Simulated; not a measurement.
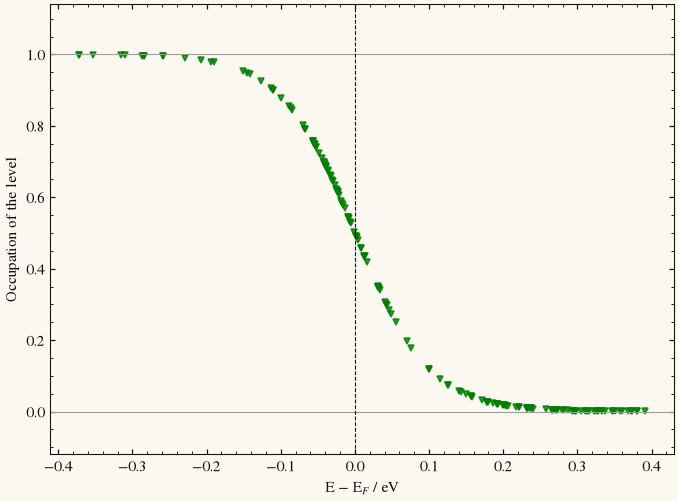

Occupations of the one-electron levels of the k mesh against their energy, from a run on PrTl, space group Pm-3m, 2 atoms in the cell, with the program.

Question: Name the smearing function and its width.

Answer: Fermi-Dirac smearing with a width of 0.05 eV. The occupations stay between 0 and 1 and have long exponential tails; the slope at the Fermi level is 1/(4 × width).

The run behind this (2 atoms in its input) needed 7.7 s on one thread of Arm Neoverse V2. The host was shared, so the time is rough. The program was a development build.
